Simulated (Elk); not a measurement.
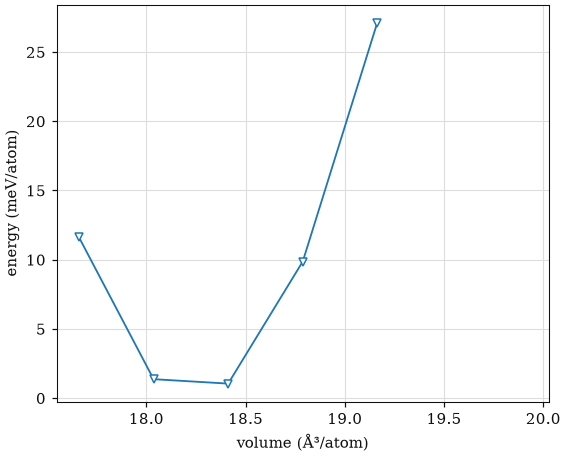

The plot gives the computed energy against volume for Ta, space group Fm-3m (No. 225).

Structure:
```cif
data_structure
_symmetry_space_group_name_H-M 'P 1'
_symmetry_Int_Tables_number 1
_cell_length_a 2.9840
_cell_length_b 2.9840
_cell_length_c 2.9840
_cell_angle_alpha 60.000
_cell_angle_beta 60.000
_cell_angle_gamma 60.000
_cell_volume 18.79
loop_
_atom_site_label
_atom_site_type_symbol
_atom_site_fract_x
_atom_site_fract_y
_atom_site_fract_z
_atom_site_occupancy
Ta1 Ta 0.00000 0.00000 0.00000 1
```

Calculation (Elk 11.2.3 (patched build)): all-electron LAPW DFT, no spin polarisation; energies at scaled volumes of the given cell, shape and fractions fixed, counted from the fit's minimum, third-order Birch-Murnaghan fit. Level: PBEsol.

- k mesh: 11×11×11
- occupations: Fermi–Dirac
- smearing width: 0.05 eV
- potentials: APW+lo converged
- program settings: rgkmax 10

The points at volume 19.54 Å³/atom and 19.92 Å³/atom are left out of the plot. What values does the calculation give there?

| volume (Å³/atom) | energy (meV/atom) |
| --- | --- |
| 19.54 | 51.91 |
| 19.92 | 83.67 |

Timing: the PBEsol equation of state behind this took 2.5 min on 2 threads of Arm Neoverse V1. Command: `OMP_NUM_THREADS=2 elk`. The host was shared with other jobs, which can slow a run.
